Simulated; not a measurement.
Geometry relaxation, with input and output: Ti16S (part 1 of 2)

The run: geometry relaxation of Ti16S (slab, 17 atoms in the cell). Method and program: DFT PBE, scalar-relativistic, plane waves, PAW, PAW set soft_1, no spin polarisation.

The structure derives from an entry of the Crystallography Open Database. The input holds or restrains some coordinates. Forces given for the steps count only the free coordinates.

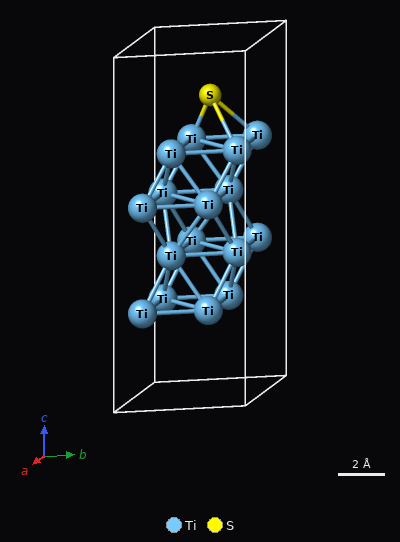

**Figure 1.** The starting structure (ball-and-stick view of the cell of the calculation, with the vacuum cut short, seen slightly off an axis). An atom can appear more than once, as a periodic image.

### Summary

| quantity | value |
| --- | --- |
| outcome | converged under the restraints of the input |
| electrons treated | 198 |
| free energy | −40891.7935 eV |
| work function, top face | 4.96 eV |
| work function, bottom face | 4.45 eV |
| Fermi energy | 3.223 eV |
| gap on the k-point mesh | none (metallic) |
| final volume | 670.00 Å³ |
| work function (upper face) | 4.96 eV |
| largest force (length of the vector) at the end, held atoms and coordinates included | 1.217 eV/Å |
| hardware | 4 threads of Arm Neoverse V2, 24 GiB of memory available, shared host |
| wall time | 90 s (CPU time 5.8 min) |
| peak memory | 2.1 GiB |

Warnings of the run: the exchange-correlation potential is rough where the density is thin.

### The input
```yaml
crystal:
  lattice:
    - [5.8763264169, 0.0, 0.0]
    - [-2.9381632085, 5.089047958, 0.0]
    - [0.0, 0.0, 22.4042080656]
  atoms:
    - { symbol: Ti, position: [0.3333333333, 0.1666666667, 0.1785378884] }
    - { symbol: Ti, position: [0.3333333333, 0.6666666667, 0.1785378884] }
    - { symbol: Ti, position: [0.8333333333, 0.1666666667, 0.1785378884] }
    - { symbol: Ti, position: [0.8333333333, 0.6666666667, 0.1785378884] }
    - { symbol: Ti, position: [0.1666666667, 0.3333333333, 0.2823234229] }
    - { symbol: Ti, position: [0.1666666667, 0.8333333333, 0.2823234229] }
    - { symbol: Ti, position: [0.6666666667, 0.3333333333, 0.2823234229] }
    - { symbol: Ti, position: [0.6666666667, 0.8333333333, 0.2823234229] }
    - { symbol: Ti, position: [0.3333333333, 0.1666666667, 0.3901740009] }
    - { symbol: Ti, position: [0.3333333333, 0.6666666667, 0.3901740009] }
    - { symbol: Ti, position: [0.8333333333, 0.1666666667, 0.3901740009] }
    - { symbol: Ti, position: [0.8333333333, 0.6666666667, 0.3901740009] }
    - { symbol: Ti, position: [0.1666666667, 0.3333333333, 0.4867035708] }
    - { symbol: Ti, position: [0.1666666667, 0.8333333333, 0.4867035708] }
    - { symbol: Ti, position: [0.6666666667, 0.3333333333, 0.4867035708] }
    - { symbol: Ti, position: [0.6666666667, 0.8333333333, 0.4867035708] }
    - { symbol: S, position: [0.25, 0.5, 0.5768652044] }
basis:
  ecutwfc: 420
kpoints:
  mp_grid: { grid: [6, 6, 1] }
hamiltonian:
  xc: pbe
  pseudopotentials: { kind: paw, paw: { folder: soft_1 } }
scf:
  occupations: { method: gaussian, width: 0.1 }
output:
  forces: true
  eigenvalues: true
  write_density: true
  write_potential: true
  elf: true
  volumetric_format: npy
relax:
  adjacent_minimum: "off"
  f_tol: 0.025
  max_steps: 16
  constraints:
    - { sites: [0, 1, 2, 3, 4, 5, 6, 7, 8, 9, 10, 11, 12, 13, 14, 15] }
    - { sites: [16], fix: xy }
efield:
  axis: 3
  dipole_correction: true
  ramp_width: 0.04
```

Launched with:
```bash
dft run input.yaml --threads 4 --pin off --max-ram 12288MiB --backend cpu --events-out ev --progress --plain --runs-dir out
```

### The program's output
```
Engine: dft, aarch64-unknown-linux-gnu
Pseudopotentials: kind: paw
Pseudopotential: Ti, paw, valence charge 12, recommended cutoff 420 eV (normal), [file]
Pseudopotential: S, paw, valence charge 6, recommended cutoff 420 eV (normal), [file]
Functional definition: PBE
  parameter kappa = 0.804
  parameter beta = 0.06672455060314922
  exchange = pbe_x(kappa = kappa, mu = beta*pi^2/3)
  correlation = pbe_c(beta = beta)
Crystal: 17 atoms, lattice volume = 669.996 Å³
Basis set: ecut = 420 eV, 13071 PW (Γ), exchange–correlation on 80×80×300 points (8 copies of the dense FFT grid, shifted against one another)
Bands: 119, of which v1, the nominal top of the filled ones, is band 99 counted from 1 (98 counted from 0)
Symmetry: 2 space group operations
Space group: Cm (ITA 8), of the structure as read, at distance tolerance 8.8e-5 Å
k-points: 13 of 36 (time reversal used)
Non-local potential: Ti, projectors of the file, l = 0: 3, l = 1: 2, l = 2: 3, l = 3: 1
Non-local potential: S, projectors of the file, l = 0: 2, l = 1: 2, l = 2: 1
PAW form: soft (Blöchl's): semilocal exchange-correlation on the pseudo side does not see the compensation charge
PAW one-centre angular grid: Ti, 590 points (default); XC on 64 Gauss nodes
PAW one-centre angular grid: S, 110 points (default); XC on 64 Gauss nodes
Initial density: superposition of atomic densities (neutral atoms: chi_scale 0, normalization atom)
Initial wavefunctions: pseudopotential atomic-orbital guess
Functional: x = pbe(κ = 0.804, μ = 0.2195149727645171), c = pbe(β = 0.06672455060314922)
SCF iter   1: F=—  HF=-40904.666409 eV  |F-HF|=—  |Δ(HF+E_count)|=         —  Δρ=5.87e-2  dr2=2.60e2  ethr=3.10e-3  p=-0.000 e·Å  D=-1.63e-7 V/Å  ΔV_dip=0.00 eV  dr2_dipole=1.64e1  V_vac-E_F(+/−)=7.96/7.96 eV  ⟨swp⟩=9.9  Hψ=7339  notcnv=0
efield: sawtooth ramp at fractional position 0.8577 (placed from the atoms, in the widest stretch of the axis that holds none; the zero of the levels goes with the place), width 0.0400; the density the first Hamiltonian is built on has a dipole p = -0.000 e·Å; the dipole correction subtracts the counter field D = -1.63e-7 V/Å, which shifts the + side's vacuum level by +0.00 eV against the − side's; the planar-averaged density in the ramp window peaks in size at 3.3e-6 e/Å³
preconditioner: auto → LDOS  [metal: Δε(μ)=0.013 eV  Ē_g=2.939 eV  σ=0.100 eV  W_gap=0.08  n_scr=122 (ndim 8)  ℏωp=12.0 eV  f_vac=0.472  D(μ)=24.74/eV (n_scr^D=216)  β→1.0]
SCF iter   2: F=—  HF=-40901.474443 eV  |F-HF|=—  |Δ(HF+E_count)|=    3.19e0  Δρ=5.90e-2  dr2=2.79e2  ethr=3.10e-3  p=-0.213 e·Å  D=-5.75e-2 V/Å  ΔV_dip=1.29 eV  dr2_dipole=5.12e1  V_vac-E_F(+/−)=3.32/2.03 eV  ⟨swp⟩=8.7  Hψ=5353  notcnv=0  defer=66
SCF iter   3: F=—  HF=-40891.805879 eV  |F-HF|=—  |Δ(HF+E_count)|=    9.67e0  Δρ=8.46e-3  dr2=1.13e0  ethr=3.10e-3  p=-0.060 e·Å  D=-1.61e-2 V/Å  ΔV_dip=0.36 eV  dr2_dipole=6.99e-2  V_vac-E_F(+/−)=5.46/5.10 eV  ⟨swp⟩=4.8  Hψ=3809  notcnv=0  defer=83
SCF iter   4: F=—  HF=-40891.784751 eV  |F-HF|=—  |Δ(HF+E_count)|=   2.11e-2  Δρ=4.73e-3  dr2=1.01e0  ethr=5.72e-4  p=-0.079 e·Å  D=-2.15e-2 V/Å  ΔV_dip=0.48 eV  dr2_dipole=4.11e-1  V_vac-E_F(+/−)=5.13/4.65 eV  ⟨swp⟩=3.9  Hψ=2605  notcnv=0  defer=61
SCF iter   5: F=—  HF=-40891.792939 eV  |F-HF|=—  |Δ(HF+E_count)|=   8.19e-3  Δρ=2.52e-3  dr2=1.79e-1  ethr=5.09e-4  p=-0.068 e·Å  D=-1.84e-2 V/Å  ΔV_dip=0.41 eV  dr2_dipole=3.12e-2  V_vac-E_F(+/−)=4.98/4.57 eV  ⟨swp⟩=2.8  Hψ=1922  notcnv=0  defer=59
SCF iter   6: F=—  HF=-40891.785149 eV  |F-HF|=—  |Δ(HF+E_count)|=   7.79e-3  Δρ=8.49e-4  dr2=8.77e-3  ethr=9.02e-5  p=-0.079 e·Å  D=-2.13e-2 V/Å  ΔV_dip=0.48 eV  dr2_dipole=3.46e-3  V_vac-E_F(+/−)=5.01/4.54 eV  ⟨swp⟩=2.2  Hψ=2146  notcnv=0  defer=54
SCF iter   7: F=—  HF=-40891.786718 eV  |F-HF|=—  |Δ(HF+E_count)|=   1.57e-3  Δρ=4.66e-4  dr2=3.75e-3  ethr=4.43e-6  p=-0.084 e·Å  D=-2.27e-2 V/Å  ΔV_dip=0.51 eV  dr2_dipole=9.12e-4  V_vac-E_F(+/−)=5.02/4.51 eV  ⟨swp⟩=2.8  Hψ=2181  notcnv=0  defer=54
SCF iter   8: F=—  HF=-40891.786731 eV  |F-HF|=—  |Δ(HF+E_count)|=   1.39e-5  Δρ=2.07e-4  dr2=1.48e-3  ethr=1.89e-6  p=-0.090 e·Å  D=-2.44e-2 V/Å  ΔV_dip=0.55 eV  dr2_dipole=6.12e-4  V_vac-E_F(+/−)=5.02/4.48 eV  ⟨swp⟩=2.5  Hψ=1976  notcnv=0  defer=54
SCF iter   9: F=—  HF=-40891.786730 eV  |F-HF|=—  |Δ(HF+E_count)|=   1.27e-6  Δρ=1.09e-4  dr2=5.78e-4  ethr=7.49e-7  p=-0.091 e·Å  D=-2.45e-2 V/Å  ΔV_dip=0.55 eV  dr2_dipole=2.14e-4  V_vac-E_F(+/−)=5.01/4.46 eV  ⟨swp⟩=2.1  Hψ=1802  notcnv=0  defer=54
SCF iter  10: F=—  HF=-40891.786744 eV  |F-HF|=—  |Δ(HF+E_count)|=   1.38e-5  Δρ=3.37e-5  dr2=3.24e-5  ethr=2.92e-7  p=-0.092 e·Å  D=-2.48e-2 V/Å  ΔV_dip=0.55 eV  dr2_dipole=1.29e-5  V_vac-E_F(+/−)=5.01/4.45 eV  ⟨swp⟩=1.9  Hψ=1771  notcnv=0  defer=54
SCF iter  11: F=-40891.786747 eV  HF=-40891.786746 eV  |F-HF|=1.04e-6  |Δ(HF+E_count)|=   2.04e-6  Δρ=1.01e-5  dr2=9.17e-7  ethr=7.89e-9  p=-0.092 e·Å  D=-2.48e-2 V/Å  ΔV_dip=0.56 eV  dr2_dipole=1.80e-9  V_vac-E_F(+/−)=5.01/4.45 eV  ⟨swp⟩=31.4  Hψ=17897  notcnv=0
SCF 1 converged in 11 iterations: F = -40891.786747 eV  dr2 = 9.17e-7
  greatest PAW one-centre occupation: 0.999 electrons in one spin orbital (limit 2), on the Ti atom at site 4 (counted from 0), in its partial waves of l = 0
relax step   1: F+E_penalty+E_count = -40891.78674696 eV  Δ(F+E_penalty+E_count) = +0.000e0 eV  max|allowed force component| = 4.533e-1 eV/Å  Δτ_max = 0.0000 Å  (11 SCF iters, dr2 threshold 1.56e-5 eV, accepted)
Initial density: handed on by an earlier stage of this run
Initial wavefunctions: those handed on with the density
iter 1 solved again at ethr=1.36e-5 eV; its pass at ethr=3.10e-3 eV (dr2=2.68e-2 eV) is discarded
SCF iter   1: F=—  HF=-40891.795348 eV  |F-HF|=—  |Δ(HF+E_count)|=         —  Δρ=1.00e-3  dr2=2.74e-2  ethr=1.36e-5  p=-0.092 e·Å  D=-2.48e-2 V/Å  ΔV_dip=0.56 eV  dr2_dipole=3.73e-3  V_vac-E_F(+/−)=5.01/4.45 eV  ⟨swp⟩=2.0  Hψ=4000  notcnv=0  defer=1
efield: sawtooth ramp at fractional position 0.8577 (handed on by an earlier solve), width 0.0400; the density the first Hamiltonian is built on has a dipole p = -0.092 e·Å; the dipole correction subtracts the counter field D = -2.48e-2 V/Å, which shifts the + side's vacuum level by +0.56 eV against the − side's; the planar-averaged density in the ramp window peaks in size at 9.5e-6 e/Å³
preconditioner: auto → LDOS  [metal: Δε(μ)=0.012 eV  Ē_g=2.570 eV  σ=0.100 eV  W_gap=0.07  n_scr=122 (ndim 8)  ℏωp=12.0 eV  f_vac=0.486  D(μ)=32.39/eV (n_scr^D=290)  β→1.0]
SCF iter   2: F=—  HF=-40891.794774 eV  |F-HF|=—  |Δ(HF+E_count)|=   5.74e-4  Δρ=7.17e-4  dr2=8.34e-3  ethr=1.36e-5  p=-0.078 e·Å  D=-2.12e-2 V/Å  ΔV_dip=0.47 eV  dr2_dipole=1.03e-3  V_vac-E_F(+/−)=4.92/4.45 eV  ⟨swp⟩=2.6  Hψ=1976  notcnv=0  defer=1
SCF iter   3: F=—  HF=-40891.793586 eV  |F-HF|=—  |Δ(HF+E_count)|=   1.19e-3  Δρ=1.65e-4  dr2=8.56e-4  ethr=4.21e-6  p=-0.086 e·Å  D=-2.32e-2 V/Å  ΔV_dip=0.52 eV  dr2_dipole=1.17e-4  V_vac-E_F(+/−)=4.97/4.45 eV  ⟨swp⟩=2.9  Hψ=2034  notcnv=0  defer=1
SCF iter   4: F=—  HF=-40891.793543 eV  |F-HF|=—  |Δ(HF+E_count)|=   4.29e-5  Δρ=3.18e-5  dr2=4.32e-5  ethr=4.32e-7  p=-0.085 e·Å  D=-2.29e-2 V/Å  ΔV_dip=0.51 eV  dr2_dipole=1.73e-5  V_vac-E_F(+/−)=4.96/4.45 eV  ⟨swp⟩=2.8  Hψ=2031  notcnv=0  defer=1
SCF iter   5: F=-40891.793543 eV  HF=-40891.793544 eV  |F-HF|=9.47e-7  |Δ(HF+E_count)|=   1.59e-6  Δρ=1.25e-5  dr2=2.03e-6  ethr=6.49e-9  p=-0.085 e·Å  D=-2.29e-2 V/Å  ΔV_dip=0.51 eV  dr2_dipole=3.44e-8  V_vac-E_F(+/−)=4.96/4.45 eV  ⟨swp⟩=21.8  Hψ=15770  notcnv=0
SCF 2 converged in 5 iterations: F = -40891.793543 eV  dr2 = 2.03e-6
relax step   2: F+E_penalty+E_count = -40891.79354346 eV  Δ(F+E_penalty+E_count) = -6.797e-3 eV  max|allowed force component| = 1.585e-2 eV/Å  Δτ_max = 0.0286 Å  (5 SCF iters, dr2 threshold 1.28e-5 eV, accepted)
iter 1 solved again at ethr=1.04e-9 eV; its pass at ethr=3.10e-3 eV (dr2=2.07e-6 eV) is discarded
SCF iter   1: F=—  HF=-40891.793782 eV  |F-HF|=—  |Δ(HF+E_count)|=         —  Δρ=1.26e-5  dr2=2.07e-6  ethr=1.04e-9  p=-0.085 e·Å  D=-2.29e-2 V/Å  ΔV_dip=0.51 eV  dr2_dipole=3.42e-8  V_vac-E_F(+/−)=4.96/4.45 eV  ⟨swp⟩=1.0  Hψ=3666  notcnv=0
efield: sawtooth ramp at fractional position 0.8577 (handed on by an earlier solve), width 0.0400; the density the first Hamiltonian is built on has a dipole p = -0.085 e·Å; the dipole correction subtracts the counter field D = -2.29e-2 V/Å, which shifts the + side's vacuum level by +0.51 eV against the − side's; the planar-averaged density in the ramp window peaks in size at 9.5e-6 e/Å³
preconditioner: auto → LDOS  [metal: Δε(μ)=0.014 eV  Ē_g=2.572 eV  σ=0.100 eV  W_gap=0.08  n_scr=122 (ndim 8)  ℏωp=12.0 eV  f_vac=0.486  D(μ)=32.52/eV (n_scr^D=290)  β→1.0]
SCF iter   2: F=—  HF=-40891.793545 eV  |F-HF|=—  |Δ(HF+E_count)|=   2.37e-4  Δρ=8.77e-6  dr2=9.03e-7  ethr=1.04e-9  p=-0.085 e·Å  D=-2.29e-2 V/Å  ΔV_dip=0.51 eV  dr2_dipole=6.09e-8  V_vac-E_F(+/−)=4.96/4.45 eV  ⟨swp⟩=2.4  Hψ=2593  notcnv=0
SCF iter   3: F=—  HF=-40891.793545 eV  |F-HF|=—  |Δ(HF+E_count)|=   1.35e-8  Δρ=3.09e-6  dr2=1.64e-7  ethr=4.56e-10  p=-0.085 e·Å  D=-2.29e-2 V/Å  ΔV_dip=0.51 eV  dr2_dipole=1.08e-9  V_vac-E_F(+/−)=4.96/4.45 eV  ⟨swp⟩=2.3  Hψ=2355  notcnv=0
SCF iter   4: F=-40891.793545 eV  HF=-40891.793545 eV  |F-HF|=3.57e-10  |Δ(HF+E_count)|=   5.74e-8  Δρ=1.16e-6  dr2=1.32e-8  ethr=5.05e-11  p=-0.085 e·Å  D=-2.29e-2 V/Å  ΔV_dip=0.51 eV  dr2_dipole=1.03e-9  V_vac-E_F(+/−)=4.96/4.45 eV  ⟨swp⟩=11.5  Hψ=10374  notcnv=0
SCF 3 converged in 4 iterations: F = -40891.793545 eV  dr2 = 1.32e-8
relax step   3: F+E_penalty+E_count = -40891.79354501 eV  Δ(F+E_penalty+E_count) = -1.542e-6 eV  max|allowed force component| = 1.496e-2 eV/Å  Δτ_max = 0.0000 Å  (4 SCF iters, accepted)
```

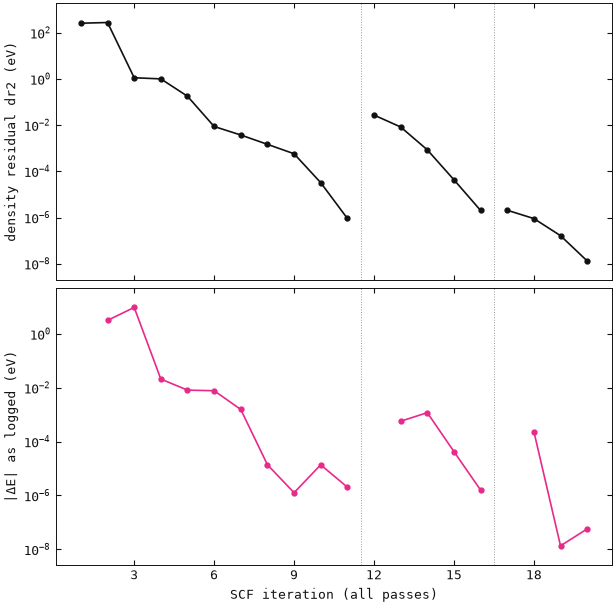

**Figure 2.** Convergence of the self-consistent field: density residual dr2 and size of the energy change against the SCF iteration. The dotted lines part the SCF passes of the relaxation: geometry steps, rejected trials and re-solves on a re-selected basis. The passes take 11, 5 and 4 iterations.

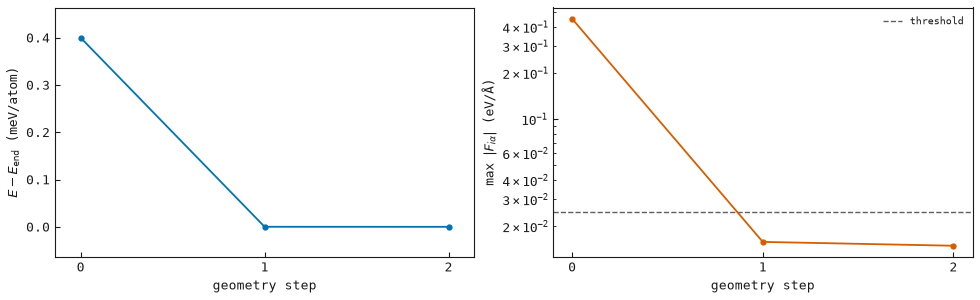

**Figure 3.** Progress of the restrained relaxation, step by step (the first geometry is step 0 here and step 1 in the log).

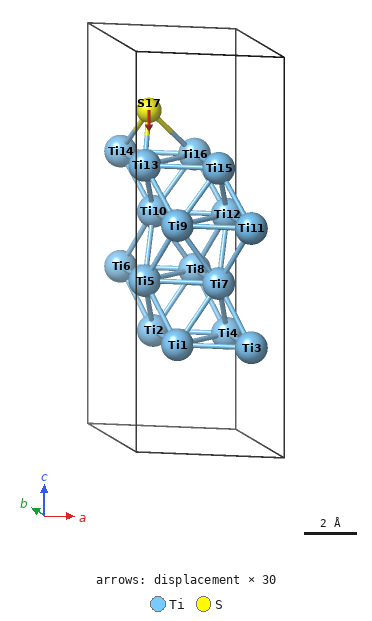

**Figure 4.** The starting structure with the displacements as red arrows, magnified 30 times (ball-and-stick view of the cell of the calculation, with the vacuum cut short, seen slightly off an axis). The atom that moves furthest is S17 (0.029 Å). Ti stays in place. The cell doesn't change. Distances before and after: Ti13–S17 2.191 → 2.165 Å, Ti14–S17 3.019 → 3.000 Å. Over 2 geometry steps the energy falls by 0.4 meV per atom. The largest force component goes from 0.45 to 0.015 eV/Å. (Atoms are counted from 1 in the order of the input.)

```
WARN: The output density's exchange-correlation potential varies sharply where the density is thin. Do not read a vacuum level from v_tot or v_xc, or from such a field of the output density. On a cell that repeats whose density bears no net charge and no dipole along the vacuum's axis use v_es (v_loc + v_h of the components); under efield.dipole_correction with no amplitude use v_es + v_field, which holds any external_charges[].barrier, or the levels of the report's work_function block, which leave it out; under a non-zero efield.amplitude the vacuum is tilted and has no level; on a cell that repeats and bears such a dipole with no correction it is tilted too, and efield.dipole_correction with no amplitude gives each side of its ramp a level where efield: is served; in a cell that repeats whose density bears a net charge (total_charge, or a fill off its count) it is curved and has none; of a slab under crystal.periodic whose density bears no net charge use v_es, which has a level on each side, short of where the two are joined; of another it falls or rises all the way out and has none; of a slab beside external_charges read slab_vacuum_level instead, which it has where they leave it neutral. The grid or the basis barely resolves most such structure, and the values can differ between equally converged runs; as a rule a tighter scf.convergence.dr2_threshold does not remove it. Where the density itself ripples (under the LDA too) a higher basis.ecutwfc lessens it. The files hold the spikes' plane waves up to the density's cutoff. Files: v_tot_of_output_density and the like, and their columns of v_z.tsv (output.write_potential); v_xc_of_output_density and the like, and their columns of v_comp_z.tsv (output.write_potential_components). Measured: with its Gaussian average of σ = 0.25 Å subtracted twice, the exchange-correlation potential is over 0.1 eV at 35 of the grid points where the equally averaged density (valence and model cores) is under 1e-3 e/Å³, and 0.163 eV at the most among them, at an averaged density of 5.8e-8 e/Å³. The input density's (outcome.potential() and, of a run that writes arrays, v_tot and v_xc) is over 0.1 eV, so measured, at 7 points of its own thin density, 0.123 eV at the most. See output.write_potential in the manual, Limitations
SCF converged after 4 iterations
Free energy (F): -40891.793545 eV
Harris-Foulkes:  -40891.793545 eV  (|F-HF|=3.57e-10)
Internal energy: -40891.630960 eV  (E = F + TS)
E sigma→0 (E₀):  -40891.712252 eV
Entropy (-TS):   -0.162585 eV (-9.564 meV/atom)
Fermi energy:    3.222669 eV
Dipole field:    D = -0.022928 V/Å  (p = -0.084894 e·Å, saw-weighted, corrected)
Work function:   Φ+ = 4.9632 eV   Φ− = 4.4495 eV
Levels:          The Fermi level and band energies are counted from a zero that moves with the ramp; work functions are not
```
